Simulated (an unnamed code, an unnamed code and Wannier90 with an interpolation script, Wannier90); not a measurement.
# MgTePb2O6 (Elpasolite): quasiparticle bands by Wannier interpolation, part 2 of 3

Aim: the G0W0 bands of MgTePb2O6 (Elpasolite) along the symmetry lines, with the gap off the mesh.

unnamed code; LDA, Wannier functions and G0W0, plane waves, PAW. Known limits of the many-body steps: not at the basis limit; no spin-orbit coupling.

So far. Step 2 (LDA bands): The gap is indirect, with the least direct gap 0.04 eV higher.

### 4. Wannier functions by Wannier90 (O:2p Pb:6p) on 8×8×8

Localised functions give a small Hamiltonian that interpolates between mesh points at no cost.

This step: maximally localised Wannier functions from the overlaps of LDA states (plane waves, PAW).

Contents of w.win:

```
num_iter = 1200
conv_tol = 1.0e-8
conv_window = 5
dis_num_iter = 4000
dis_conv_tol = 1.0e-8
dis_mix_ratio = 0.7
write_hr = true
use_ws_distance = false
num_print_cycles = 50
! dft wannier90 interface
! projections by site (counted from 0) and shell: 4 2P, 5 2P, 6 2P, 7 2P, 8 2P, 9 2P, 2 6P, 3 6P
! states of the run's bands (counted from 1): 1-57
num_bands = 57
num_wann  = 24
dis_win_min = 4.98
dis_win_max = 20.0
dis_froz_min = 4.98
dis_froz_max = 15.31
guiding_centres = true

begin unit_cell_cart
Ang
                      0.0                   3.9919                   3.9919
                   3.9919                      0.0                   3.9919
                   3.9919                   3.9919                      0.0
end unit_cell_cart

begin atoms_frac
Mg                       0.0                      0.0                      0.0
Te                       0.5                      0.5                      0.5
Pb                      0.25                     0.25                     0.25
Pb                      0.75                     0.75                     0.75
O                     0.7393                   0.2607                   0.2607
O                     0.2607                   0.7393                   0.2607
O                     0.2607                   0.7393                   0.7393
O                     0.7393                   0.2607                   0.7393
O                     0.2607                   0.2607                   0.7393
O                     0.7393                   0.7393                   0.2607
end atoms_frac

mp_grid = 8 8 8

[... the mesh's points ...]
```

Launch:

```
OMP_NUM_THREADS=1 mpirun -n 8 wannier90.x w > wannier90.x.log
```

Numbers of over 12 decimals in the logs are rounded to 6 here.

Log:

```text
TEM
                                    ------

                              Lattice Vectors (Ang)
                    a_1     0.000000   3.991900   3.991900
                    a_2     3.991900   0.000000   3.991900
                    a_3     3.991900   3.991900   0.000000

                   Unit Cell Volume:     127.22397  (Ang^3)

                        Reciprocal-Space Vectors (Ang^-1)
                    b_1    -0.786992   0.786992   0.786992
                    b_2     0.786992  -0.786992   0.786992
                    b_3     0.786992   0.786992  -0.786992

 *----------------------------------------------------------------------------*
 |   Site       Fractional Coordinate          Cartesian Coordinate (Ang)     |
 +----------------------------------------------------------------------------+
 | mg   1   0.00000   0.00000   0.00000   |    0.00000   0.00000   0.00000    |
 | te   1   0.50000   0.50000   0.50000   |    3.99190   3.99190   3.99190    |
 | pb   1   0.25000   0.25000   0.25000   |    1.99595   1.99595   1.99595    |
 | pb   2   0.75000   0.75000   0.75000   |    5.98785   5.98785   5.98785    |
 | o    1   0.73930   0.26070   0.26070   |    2.08138   3.99190   3.99190    |
 | o    2   0.26070   0.73930   0.26070   |    3.99190   2.08138   3.99190    |
 | o    3   0.26070   0.73930   0.73930   |    5.90242   3.99190   3.99190    |
 | o    4   0.73930   0.26070   0.73930   |    3.99190   5.90242   3.99190    |
 | o    5   0.26070   0.26070   0.73930   |    3.99190   3.99190   2.08138    |
 | o    6   0.73930   0.73930   0.26070   |    3.99190   3.99190   5.90242    |
 *----------------------------------------------------------------------------*
                                ------------
                                K-POINT GRID
                                ------------

             Grid size =  8 x  8 x  8      Total points =  512

 *---------------------------------- MAIN ------------------------------------*
 |  Number of Wannier Functions               :                24             |
 |  Number of Objective Wannier Functions     :                24             |
 |  Number of input Bloch states              :                57             |
 |  Output verbosity (1=low, 5=high)          :                 1             |
 |  Timing Level (1=low, 5=high)              :                 1             |
 |  Optimisation (0=memory, 3=speed)          :                 3             |
 |  Length Unit                               :               Ang             |
 |  Post-processing setup (write *.nnkp)      :                 F             |
 |  Using Gamma-only branch of algorithms     :                 F             |
 *----------------------------------------------------------------------------*
 *------------------------------- WANNIERISE ---------------------------------*
 |  Total number of iterations                :              1200             |
 |  Number of CG steps before reset           :                 5             |
 |  Trial step length for line search         :             2.000             |
 |  Convergence tolerence                     :         0.100E-07             |
 |  Convergence window                        :                 5             |
 |  Iterations between writing output         :                50             |
 |  Iterations between backing up to disk     :               100             |
 |  Write r^2_nm to file                      :                 F             |
 |  Write xyz WF centres to file              :                 F             |
 |  Write on-site energies <0n|H|0n> to file  :                 F             |
 |  Use guiding centre to control phases      :                 T             |
 |  Use phases for initial projections        :                 F             |
 |  Iterations before starting guiding centres:                 0             |
 |  Iterations between using guiding centres  :                 1             |
 *----------------------------------------------------------------------------*
 *------------------------------- DISENTANGLE --------------------------------*
 |  Using band disentanglement                :                 T             |
 |  Total number of iterations                :              4000             |
 |  Mixing ratio                              :             0.700             |
 |  Convergence tolerence                     :         1.000E-08             |
 |  Convergence window                        :                 3             |
 *----------------------------------------------------------------------------*
 *-------------------------------- PLOTTING ----------------------------------*
 |  Plotting Hamiltonian in WF basis          :                 T             |
 *----------------------------------------------------------------------------*

 *---------------------------------- K-MESH ----------------------------------*
 +----------------------------------------------------------------------------+
 |                    Distance to Nearest-Neighbour Shells                    |
 |                    ------------------------------------                    |
 |          Shell             Distance (Ang^-1)          Multiplicity         |
 |          -----             -----------------          ------------         |
[...]
Starting a new Wannier90 calculation ...

 Reading overlaps from w.mmn    : dft wannier90 interface

 Reading projections from w.amn : dft wannier90 interface

 *------------------------------- DISENTANGLE --------------------------------*
 +----------------------------------------------------------------------------+
 |                              Energy  Windows                               |
 |                              ---------------                               |
 |                   Outer:    4.98000  to   20.00000  (eV)                   |
 |                   Inner:    4.98000  to   15.31000  (eV)                   |
 +----------------------------------------------------------------------------+
   Number of target bands to extract:   24

                   Unitarised projection of Wannier functions
                   ------------------------------------------
   A_mn = <psi_m|g_n> --> S = A.A^+ --> U = S^-1/2.A
   In dis_project... done
   Using an inner window (linner = T)
   In dis_proj_froz... done

                   Extraction of optimally-connected subspace
                   ------------------------------------------
 +---------------------------------------------------------------------+<-- DIS
 |  Iter     Omega_I(i-1)      Omega_I(i)      Delta (frac.)           |<-- DIS
 +---------------------------------------------------------------------+<-- DIS
       1      50.71171276      50.71171276      -2.554E-15              <-- DIS
       2      50.71171276      50.71171276       6.661E-16              <-- DIS
       3      50.71171276      50.71171276       8.882E-16              <-- DIS

             <<<      Delta < 1.000E-08  over  3 iterations     >>>
             <<< Disentanglement convergence criteria satisfied >>>

        Final Omega_I    50.71171276 (Ang^2)

 +----------------------------------------------------------------------------+

 Writing checkpoint file w.chk... done

 *------------------------------- WANNIERISE ---------------------------------*
 +--------------------------------------------------------------------+<-- CONV
 | Iter  Delta Spread     RMS Gradient      Spread (Ang^2)            |<-- CONV
 +--------------------------------------------------------------------+<-- CONV

 ------------------------------------------------------------------------------
 Initial State
  WF centre and spread    1  (  2.173331,  3.991900,  3.991900 )     1.56927531
  WF centre and spread    2  (  2.738794,  3.991900,  3.991900 )     3.53546625
  WF centre and spread    3  (  2.173331,  3.991900,  3.991900 )     1.56927531
  WF centre and spread    4  (  3.991900,  2.173331,  3.991900 )     1.56927531
  WF centre and spread    5  (  3.991900,  2.173331,  3.991900 )     1.56927531
  WF centre and spread    6  (  3.991900,  2.738794,  3.991900 )     3.53546625
  WF centre and spread    7  (  5.810469,  3.991900,  3.991900 )     1.56927531
  WF centre and spread    8  (  5.245006,  3.991900,  3.991900 )     3.53546625
  WF centre and spread    9  (  5.810469,  3.991900,  3.991900 )     1.56927531
  WF centre and spread   10  (  3.991900,  5.810469,  3.991900 )     1.56927531
[...]
Sum of centres and spreads ( 95.805600, 95.805600, 95.805600 )    57.86035736

      0     0.579E+02     0.0000000000       57.8603573646       0.50  <-- CONV
        O_D=      0.2076092 O_OD=      6.9410354 O_TOT=     57.8603574 <-- SPRD
 ------------------------------------------------------------------------------
 Cycle:      1
[...]
Sum of centres and spreads ( 95.805600, 95.805600, 95.805600 )    56.01971691

      1    -0.184E+01     0.7423062338       56.0197169114       0.59  <-- CONV
        O_D=      0.0941033 O_OD=      5.2139008 O_TOT=     56.0197169 <-- SPRD
 Delta: O_D= -0.1135059E+00 O_OD= -0.1727135E+01 O_TOT= -0.1840640E+01 <-- DLTA
 ------------------------------------------------------------------------------
 Cycle:     50
[...]
Sum of centres and spreads ( 95.805600, 95.805600, 95.805600 )    54.56011830

     50    -0.130E-05     0.0009898058       54.5601183028       4.76  <-- CONV
        O_D=      0.0235822 O_OD=      3.8248233 O_TOT=     54.5601183 <-- SPRD
 Delta: O_D= -0.1307756E-05 O_OD=  0.3666736E-08 O_TOT= -0.1304089E-05 <-- DLTA
 ------------------------------------------------------------------------------

             <<<     Delta < 1.000E-08  over  5 iterations     >>>
             <<< Wannierisation convergence criteria satisfied >>>

 Final State
[...]
WF centre and spread   20  (  1.995950,  1.995950,  1.995950 )     2.88865659
  WF centre and spread   21  (  1.995950,  1.995950,  1.995950 )     2.88865659
  WF centre and spread   22  (  5.987850,  5.987850,  5.987850 )     2.88865659
  WF centre and spread   23  (  5.987850,  5.987850,  5.987850 )     2.88865659
  WF centre and spread   24  (  5.987850,  5.987850,  5.987850 )     2.88865659
  Sum of centres and spreads ( 95.805600, 95.805600, 95.805600 )    54.56011286

         Spreads (Ang^2)       Omega I      =    50.711712762
        ================       Omega D      =     0.023573101
                               Omega OD     =     3.824826992
    Final Spread (Ang^2)       Omega Total  =    54.560112856
 ------------------------------------------------------------------------------

 Writing checkpoint file w.chk... done

 *---------------------------------------------------------------------------*
 |                               PLOTTING                                    |
 *---------------------------------------------------------------------------*

 All done: wannier90 exiting
```

Numbers from this step:

| Item | Value |
| --- | --- |
| gauge-invariant spread | 50.71 Å² |
| diagonal spread | 0.02357 Å² |
| off-diagonal spread | 3.825 Å² |
| total spread | 54.56 Å² |
| disentanglement steps | 3 |
| r.m.s. interpolation error | 0.001209 eV |
| r.m.s. error near the gap | 2.05e-4 eV |

Near the gap the model misses directly solved bands by 0.2 meV r.m.s. and by 19 meV at most in the window tested. This tests the starting bands, not the corrections carried with them.

Wannier functions, by row:

```csv
function,x (Å),y (Å),z (Å),spread (Å²),nearest atom,distance (Å)
1,2.167,3.992,3.992,1.456,O5,0.086
2,2.791,3.992,3.992,3.292,O5,0.709
3,2.167,3.992,3.992,1.456,O5,0.086
4,3.992,2.167,3.992,1.456,O6,0.086
5,3.992,2.167,3.992,1.456,O6,0.086
6,3.992,2.791,3.992,3.292,O6,0.709
7,5.816,3.992,3.992,1.456,O7,0.086
8,5.193,3.992,3.992,3.292,O7,0.709
9,5.816,3.992,3.992,1.456,O7,0.086
10,3.992,5.816,3.992,1.456,O8,0.086
11,3.992,5.816,3.992,1.456,O8,0.086
12,3.992,5.193,3.992,3.292,O8,0.709
13,3.992,3.992,2.791,3.292,O9,0.709
14,3.992,3.992,2.167,1.456,O9,0.086
15,3.992,3.992,2.167,1.456,O9,0.086
16,3.992,3.992,5.193,3.292,O10,0.709
17,3.992,3.992,5.816,1.456,O10,0.086
18,3.992,3.992,5.816,1.456,O10,0.086
19,1.996,1.996,1.996,2.889,Pb3,0
20,1.996,1.996,1.996,2.889,Pb3,0
21,1.996,1.996,1.996,2.889,Pb3,0
22,5.988,5.988,5.988,2.889,Pb4,0
23,5.988,5.988,5.988,2.889,Pb4,0
24,5.988,5.988,5.988,2.889,Pb4,0
```

Frozen up to 5.69 eV; above it the model need not follow the bands. The electronic bands at the labelled points (eV, zero at the valence-band top):

```csv
point,band 42,band 43,band 44,band 45,band 46,band 47,band 48,band 49
Γ,-1.24,-0.04,-0.04,-0.04,2.69,6.53,6.53,6.53
X,-1.09,-0.79,-0.05,0.00,2.96,4.67,4.96,5.12
U,-0.87,-0.58,-0.28,-0.23,3.57,4.62,4.76,5.25
jump to K,-0.87,-0.58,-0.28,-0.23,3.57,4.62,4.76,5.25
Γ,-1.24,-0.04,-0.04,-0.04,2.69,6.53,6.53,6.53
L,-0.65,-0.51,-0.51,-0.45,3.75,3.95,4.47,6.08
W,-0.51,-0.51,-0.37,-0.37,3.89,4.27,4.73,5.43
X,-1.09,-0.79,-0.05,0.00,2.96,4.67,4.96,5.12
```

The same for Kohn-Sham, solved directly:

```csv
point,band 42,band 43,band 44,band 45,band 46,band 47,band 48,band 49
Γ,-1.24,-0.04,-0.04,-0.04,2.69,6.53,6.53,6.53
X,-1.09,-0.79,-0.05,0.00,2.96,4.67,4.96,5.12
U,-0.87,-0.58,-0.28,-0.23,3.57,4.62,4.76,5.25
K,-0.87,-0.58,-0.28,-0.23,3.57,4.62,4.76,5.25
Γ,-1.24,-0.04,-0.04,-0.04,2.69,6.53,6.53,6.53
L,-0.65,-0.51,-0.51,-0.45,3.75,3.95,4.47,6.08
W,-0.51,-0.51,-0.37,-0.37,3.89,4.27,4.73,5.43
X,-1.09,-0.79,-0.05,0.00,2.96,4.67,4.96,5.12
```

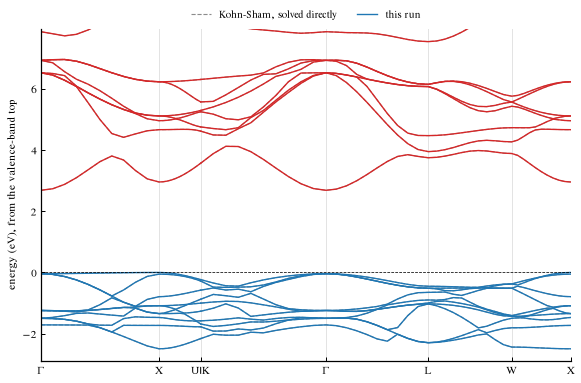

Electronic bands along the path; lines of filled and empty bands in two colours; dashed: Kohn-Sham, solved directly.

### 5. G0W0 at every point of the mesh: 4×4×4 mesh, 478 empty bands, screening to 140 eV

Now the one-shot GW correction: screening in the RPA, then the self-energy of the levels asked for.

This step: G0W0 on LDA, plane waves, PAW.

Contents of input.yaml:

```yaml
crystal:
  lattice:
    - [0.0, 3.9919, 3.9919]
    - [3.9919, 0.0, 3.9919]
    - [3.9919, 3.9919, 0.0]
  atoms:
    - { symbol: Mg, position: [0.0, 0.0, 0.0] }
    - { symbol: Te, position: [0.5, 0.5, 0.5] }
    - { symbol: Pb, position: [0.25, 0.25, 0.25] }
    - { symbol: Pb, position: [0.75, 0.75, 0.75] }
    - { symbol: O, position: [0.7393, 0.2607, 0.2607] }
    - { symbol: O, position: [0.2607, 0.7393, 0.2607] }
    - { symbol: O, position: [0.2607, 0.7393, 0.7393] }
    - { symbol: O, position: [0.7393, 0.2607, 0.7393] }
    - { symbol: O, position: [0.2607, 0.2607, 0.7393] }
    - { symbol: O, position: [0.7393, 0.7393, 0.2607] }
kpoints:
  mp_grid: { grid: [4, 4, 4] }
hamiltonian:
  xc: lda
scf:
  occupations: { method: fixed }
gw:
  n_empty_bands: 478
  ecut_chi: 140.0
  qp_bands: [v14, c6]
  screening: { model: contour_deformation }
```

Launch:

```
dft run input.yaml --threads 8 --pin off --max-ram 18432MiB --backend cpu --events-out ev --progress --plain --runs-dir out
```

Log:

```text
[...]
Crystal: 10 atoms, lattice volume = 127.224 Å³
Basis set: ecut = 420 eV, 2445 PW (Γ)
Bands: 55, of which v1, the nominal top of the filled ones, is band 45 counted from 1 (44 counted from 0)
Symmetry: 48 space group operations
[...]
k-points: 8 of 64
[...]
SCF iter   1: F=—  HF=-35265.000955 eV  |F-HF|=—  |Δ(HF+E_count)|=         —  Δρ=1.71e-2  dr2=3.30e-1  ethr=1.77e-3  ⟨swp⟩=4.6  Hψ=1688  notcnv=0  defer=55
[...]
SCF iter   6: F=-35264.906038 eV  HF=-35264.906038 eV  |F-HF|=5.33e-8  |Δ(HF+E_count)|=   8.33e-7  Δρ=8.62e-6  dr2=9.39e-8  ethr=1.11e-10  ⟨swp⟩=9.6  Hψ=2411  notcnv=0
SCF 1 converged in 6 iterations: F = -35264.906038 eV  dr2 = 9.39e-8
[...]
G₀W₀ screening: q 1/8
[... further progress lines ...]
[...]
SCF converged after 6 iterations
Free energy (F): -35264.906038 eV
[...]
Internal energy: -35264.906038 eV  (E = F + TS)
E sigma→0 (E₀):  -35264.906038 eV
Fermi energy:    9.628101 eV
[...]
--- Band table (eV; the first three rows and the last of 8) ---
  k-point 0: bands = [... 41 lower, 8.3859, 9.5890, 9.5890, 9.5890, 12.3140, 16.1547, 16.1547, 16.1547, ... 6 higher]
  k-point 1: bands = [... 41 lower, 8.5174, 9.3417, 9.3417, 9.4230, 13.0463, 14.8254, 15.2667, 15.8823, ... 6 higher]
  k-point 2: bands = [... 41 lower, 8.9782, 9.1132, 9.1132, 9.1782, 13.3781, 13.5781, 14.1009, 15.7039, ... 6 higher]
  k-point 7: bands = [... 41 lower, 9.1136, 9.1136, 9.2534, 9.2534, 13.5156, 13.8967, 14.3600, 15.0602, ... 6 higher]
--- G₀W₀: contour deformation, 6 samples at zero and on the imaginary axis and 3 off it, 64 q-points, 478 empty bands' worth ---
  eigenvalues of the whole cell's RPA ε∞ on this k-mesh (on a slab, of 1 + 4πα/V) = 5.5487, 5.5487, 5.5487; static W/v taken at q = 0 is 0.180223
  bands read: the sum over 523 bands ends inside a degenerate multiplet in 2 slots, whose members it reads at an even weight; the widest, k=0: bands 523 to 525 (counted from 1) at 1/3 each
    ik  band        ε_KS         Σx   Σc(E_QP)       V_xc       Z   E_QP_lin       E_QP  E_QP is
     0    32      5.1278   -21.8973     5.3440   -16.0612  0.6518     4.6248     4.6358  root
     0    33      5.1278   -21.8973     5.3440   -16.0612  0.6518     4.6248     4.6358  root
     0    34      5.1278   -21.8973     5.3440   -16.0612  0.6518     4.6248     4.6358  root
     0    35      7.9152   -26.0971     4.2084   -21.4756  0.7445     7.4996     7.5021  root
     0    36      7.9152   -26.0971     4.2084   -21.4756  0.7445     7.4996     7.5021  root
     0    37      8.1293   -24.9269     4.5903   -19.8787  0.7327     7.6677     7.6715  root
     0    38      8.1293   -24.9269     4.5903   -19.8787  0.7327     7.6677     7.6715  root
     0    39      8.1293   -24.9269     4.5903   -19.8787  0.7327     7.6677     7.6715  root
     0    40      8.3859   -25.3511     5.0679   -19.7775  0.7235     7.8752     7.8801  root
     0    41      8.3859   -25.3511     5.0679   -19.7775  0.7235     7.8752     7.8801  root
     0    42      8.3859   -25.3511     5.0679   -19.7775  0.7235     7.8752     7.8801  root
     0    43      9.5890   -26.3304     4.8216   -21.0891  0.7341     9.1666     9.1693  root
     0    44      9.5890   -26.3304     4.8216   -21.0891  0.7341     9.1666     9.1693  root
     0    45      9.5890   -26.3304     4.8216   -21.0891  0.7341     9.1666     9.1693  root
[...]
7    47     13.8967   -11.5002    -3.4926   -15.8702  0.8028    14.7817    14.7740  root
     7    48     14.3600   -16.0607    -4.4514   -21.9861  0.7736    15.8639    15.8340  root
     7    49     15.0602    -9.3675    -4.1702   -14.4906  0.8099    16.0247    16.0131  root
     7    50     15.1989   -11.4715    -3.9329   -16.4036  0.7926    16.2115    16.1981  root
     7    51     15.1989   -11.4715    -3.9329   -16.4036  0.7926    16.2115    16.1981  root
```

The job ended after 7 min (8 threads; peak memory 3.6 GiB).

Numbers from this step:

| Item | Value |
| --- | --- |
| bands summed | 523 |
| RPA ε∞ on this mesh (eigenvalues) | 5.549, 5.549, 5.549 |
| plane waves in the screening matrix | 531 |
| q-points in the mesh | 64 |
| G0W0 gap on the mesh | 4.115 eV |
| k of the valence top | 0, -0.5, -0.5 |
| k of the conduction bottom | 0, -0.5, -0.5 |
| starting gap on the mesh | 2.686 eV |
| Z at the valence top | 0.7583 |
| Z at the conduction bottom | 0.8229 |
| least direct G0W0 gap on the computed points | 4.115 eV |

The gap on the mesh goes from 2.69 eV to 4.12 eV, a correction of +1.43 eV, though a band edge has moved to another state.

(Part 2 of 3 ends here.)

[Paths, hosts, dates, memory and timing lines, banners, echoed tables and standing remarks are left out of the program output.]

[Logs are printed without paths, hosts, clocks, repeated set-up lines and the standing remarks that a program may print on its own settings, such as how far it seeks lower states.]

[Runs of the session that timed out or met a known fault of the program may be left out.]

[Hosts, paths, dates, database ids (printed as entryN), source tags and the programs' standing remarks are cut or masked in the printed files.]
